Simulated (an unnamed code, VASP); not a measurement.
# Te2Pd (Merenskyite): VASP beside the unnamed code

Wanted: the spread between two codes on one cell, functional and k mesh.

Program: the unnamed code. Level of theory: plane waves, with VASP 6.6.1 beside it; zone-centre phonons at PBE. Results are calculated unless marked as measured.

The database entry behind the starting cell has ideal inner coordinates that were not refined, so it need not match the best structure at ambient conditions.

### 1. The starting structure

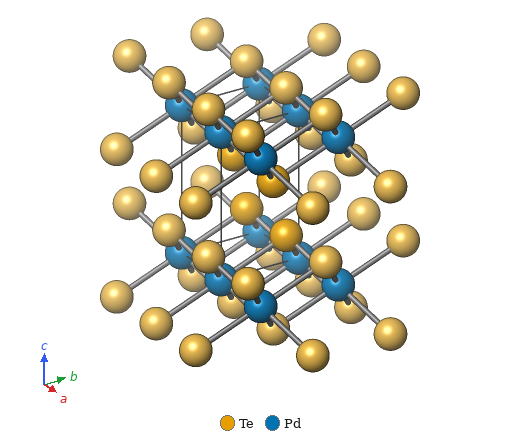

The starting structure, seen slightly off an axis (tellurium orange, palladium blue). 2×1×1 cells are drawn. Some periodic images of atoms are drawn too.

### 2. The unnamed code: zone-centre phonons, PBE

The unnamed code runs on its default PAW (the set named soft_2) files.

Second derivatives magnify differences that forces hide, and they need a tight electronic threshold.

Input file input.yaml:

```yaml
crystal:
  lattice:
    - [4.0970306049, 0.0, 0.0]
    - [-2.0485153025, 3.548132584, 0.0]
    - [0.0, 0.0, 5.2219476182]
  atoms:
    - { symbol: Te, position: [0.6666666667, 0.3333333333, 0.737853548] }
    - { symbol: Te, position: [0.3333333333, 0.6666666667, 0.262146452] }
    - { symbol: Pd, position: [0.0, 0.0, 0.0] }
hamiltonian:
  xc: pbe
  pseudopotentials: { kind: paw }
kpoints:
  mp_grid: { grid: [10, 10, 8] }
scf:
  occupations: { method: methfessel_paxton, width: 0.15 }
phonons:
  method: dfpt
  qpoints: [[0, 0, 0]]
```

On the command line:

```
$ dft run input.yaml --threads 4 --pin off --max-ram 9216MiB --backend cpu --events-out ev --progress --plain --runs-dir out
```

Numbers of over 12 decimals in the logs are rounded to 6 here.

Log:

```text
Engine: dft, aarch64-unknown-linux-gnu
Pseudopotentials: kind: paw
Pseudopotential: Te, paw, valence charge 16, recommended cutoff 420 eV (normal), Te.paw
Pseudopotential: Pd, paw, valence charge 18, recommended cutoff 420 eV (normal), Pd.paw
Functional definition: PBE
  parameter kappa = 0.804
  parameter beta = 0.066725
  exchange = pbe_x(kappa = kappa, mu = beta*pi^2/3)
  correlation = pbe_c(beta = beta)
Crystal: 3 atoms, lattice volume = 75.910 Å³
Basis set: ecut = 420 eV, 1433 PW (Γ), exchange–correlation on 60×60×72 points (8 copies of the dense FFT grid, shifted against one another)
Bands: 30, of which v1, the nominal top of the filled ones, is band 25 counted from 1 (24 counted from 0)
Symmetry: 12 space group operations
k-points: 227 of 800 (irreducible under 2 space group operations, time reversal used)
Non-local potential: Te, projectors of the file, l = 0: 2, l = 1: 2, l = 2: 2, l = 3: 2
Non-local potential: Pd, projectors of the file, l = 0: 2, l = 1: 2, l = 2: 2, l = 3: 1
PAW form: soft (Blöchl's): semilocal exchange-correlation on the pseudo side does not see the compensation charge
PAW one-centre angular grid: Te, 590 points (default); XC on 64 Gauss nodes
PAW one-centre angular grid: Pd, 590 points (default); XC on 64 Gauss nodes
Initial density: superposition of atomic densities (neutral atoms: chi_scale 0, normalization atom), corrected by the library's trained network
Initial wavefunctions: pseudopotential atomic-orbital guess
Functional: x = pbe(κ = 0.804, μ = 0.219515), c = pbe(β = 0.066725)
SCF iter   1: F=—  HF=-20933.750914 eV  |F-HF|=—  |Δ(HF+E_count)|=         —  Δρ=2.42e-3  dr2=7.20e-3  ethr=1.77e-3  ⟨swp⟩=6.0  Hψ=28933  notcnv=0
preconditioner: auto → LDOS  [metal: Δε(μ)=0.050 eV  Ē_g=8.604 eV  σ=0.150 eV  W_gap=0.28  n_scr=22 (ndim 8)  ℏωp=20.0 eV  f_vac=0.015  D(μ)=1.51/eV (n_scr^D=8)  β→1.0]
SCF iter   2: F=—  HF=-20933.751539 eV  |F-HF|=—  |Δ(HF+E_count)|=   6.25e-4  S|Δr|=    0.00e0  Δρ=1.08e-3  dr2=8.06e-4  ethr=1.44e-5  ⟨swp⟩=2.0  Hψ=11116  notcnv=0
SCF iter   3: F=—  HF=-20933.751472 eV  |F-HF|=—  |Δ(HF+E_count)|=   6.76e-5  S|Δr|=    0.00e0  Δρ=3.86e-4  dr2=1.05e-4  ethr=1.61e-6  ⟨swp⟩=2.0  Hψ=12139  notcnv=0
SCF iter   4: F=—  HF=-20933.751456 eV  |F-HF|=—  |Δ(HF+E_count)|=   1.58e-5  S|Δr|=    0.00e0  Δρ=5.01e-5  dr2=2.54e-6  ethr=2.10e-7  ⟨swp⟩=2.0  Hψ=8622  notcnv=0
SCF iter   5: F=—  HF=-20933.751457 eV  |F-HF|=—  |Δ(HF+E_count)|=   1.43e-6  S|Δr|=    0.00e0  Δρ=1.94e-5  dr2=3.23e-7  ethr=5.07e-9  ⟨swp⟩=2.0  Hψ=11819  notcnv=0
SCF iter   6: F=—  HF=-20933.751457 eV  |F-HF|=—  |Δ(HF+E_count)|=   2.16e-8  S|Δr|=    0.00e0  Δρ=4.01e-6  dr2=1.11e-8  ethr=6.45e-10  ⟨swp⟩=2.0  Hψ=11503  notcnv=0
SCF iter   7: F=—  HF=-20933.751457 eV  |F-HF|=—  |Δ(HF+E_count)|=   7.64e-9  S|Δr|=    0.00e0  Δρ=1.12e-6  dr2=6.53e-10  ethr=2.21e-11  ⟨swp⟩=2.0  Hψ=9468  notcnv=0
SCF iter   8: F=—  HF=-20933.751457 eV  |F-HF|=—  |Δ(HF+E_count)|=  7.68e-10  S|Δr|=    0.00e0  Δρ=2.61e-7  dr2=5.06e-11  ethr=1.31e-12  ⟨swp⟩=2.0  Hψ=11526  notcnv=0
SCF iter   9: F=-20933.751457 eV  HF=-20933.751457 eV  |F-HF|=7.28e-12  |Δ(HF+E_count)|=  3.27e-11  S|Δr|=    0.00e0  Δρ=4.73e-8  dr2=1.17e-12  ethr=1.00e-12  ⟨swp⟩=7.8  Hψ=31943  notcnv=0
SCF 1 converged in 9 iterations: F = -20933.751457 eV  dr2 = 1.17e-12
  greatest PAW one-centre occupation: 0.999 electrons in one spin orbital (limit 2), on the Pd atom at site 2 (counted from 0), in its partial waves of l = 0
DFPT response loops at Γ: preconditioner auto → Kerker (q_TF=auto, 2.545 Å⁻¹) (partly filled bands, converged f_vac=0.012); β = 1.00, the filter's whole step (`scf.mixing.beta` (0.50) is not read by the response loops under this deck's `scf.mixing.preconditioner`; to damp them name `kerker` or `kerker_dos`, under which they read `scf.mixing.beta`, and type it under 1.00, their step now; both keys bind the ground state too); Broyden in place of MSR1
SCF converged after 9 iterations
Stability not checked: this state was not tested for a lower state beside it, because cold or Methfessel-Paxton smearing, or corrected tetrahedra, fill the levels in a way that the test cannot read (fill_not_monotonic; see scf.lower_state_search)
Free energy (F): -20933.751457 eV
Harris-Foulkes:  -20933.751457 eV  (|F-HF|=7.28e-12)
Internal energy: -20933.750874 eV  (E = F + TS)
E sigma→0 (E₀):  -20933.751311 eV
Entropy (-TS):   -0.000583 eV (-0.194 meV/atom)
Fermi energy:    12.132433 eV
--- Per-component energies (eV) ---
  E_band       = -715.831131
  E_kinetic    = 874.360001
  E_local      = -4879.963809  (includes V_loc(G=0)·N_el)
  E_nonlocal   = -404.073698
  E_hartree    = 2601.730310
  E_xc         = -417.439578
  E_vxc        = -420.212884  (∫ρ·V_xc dr)
  E_paw        = -13074.935095  (= ΣΔE_a)
  E_vpaw       = -1089.401250  (= ΣTr[D̂ρ^β])
  E_aug_tail   = -0.000145  (compensation charges beyond the density's cutoff)
  E_ewald      = -5633.428861
  E_smearing   = -0.000583  (= −TS)
  E_closure    = 0.000000  (closes the sum)
  Σ components = -20933.751457   (vs F -20933.751457, Δ=0.00e0)
--- Band table (eV; the first three rows and the last of 227) ---
  k-point 0: bands = [... 21 lower, 9.9237, 12.0822, 12.0822, 12.8421, 12.8421, 13.9256, 15.3213, 17.1122, ... 1 higher]
  k-point 1: bands = [... 21 lower, 9.9391, 11.8976, 11.8976, 13.0659, 13.0659, 13.5327, 15.4545, 17.3884, ... 1 higher]
  k-point 2: bands = [... 21 lower, 9.9939, 11.6073, 11.6073, 12.6710, 13.4630, 13.4630, 15.8582, 17.8884, ... 1 higher]
  k-point 226: bands = [... 21 lower, 9.1987, 9.5464, 10.1335, 10.8673, 12.5498, 13.0804, 16.6581, 17.7605, ... 1 higher]
--- Phonons (Γ-DFPT): 4 representative perturbations + reference, on 227 of 800 k-points (Σ response iterations 12) ---
  k mesh reduced under 2 symmetry operations, with k and −k counted as one. Each operation leaves every solved perturbation unchanged. A smaller set is not used because it would not reduce the number of displacements times k-points to solve
  ASR residual: 1.618e-4 → 0.000e0 eV/Å²; symmetrization residual: 3.579e-5 eV/Å²
  ASR residual per site (eV/Å²): 1.62e-4 1.62e-4 6.15e-5
  Γ frequencies (cm⁻¹): 0.00 0.00 0.00 63.83 63.83 121.57 165.59 174.81 174.81
  non-analytic LO–TO correction: not included (Born effective charges unavailable; polar crystals: no LO–TO splitting at Γ)
--- Phonons (arbitrary-q DFPT): 1 explicit q-point ---
  q = [0, 0, 0] (of the zone-centre solve; hermiticity 8.12e-6, symmetrization 2.12e-6): -0.00 -0.00 0.00 63.83 63.83 121.57 165.59 174.81 174.81
  sum rule: each row above includes the acoustic sum rule's correction from the zone centre's row sums; it moved no ω² by more than (0.59 cm⁻¹)²
```

Wall time 52 s (4 threads of Arm Neoverse V2, shared host); peak memory 1.8 GiB; 3.2 min of CPU time.

[end of part 1 of 2]

[Lines on the potential files, build, host, timing and source positions are cut from VASP's logs without a mark.]

[Logs are printed without paths, hosts, clocks, repeated set-up lines and the standing remarks that a program may print on its own settings, such as how far it seeks lower states.]

[Hosts, paths, dates, database ids (printed as entryN), source tags and the programs' standing remarks are cut or masked in the printed files.]
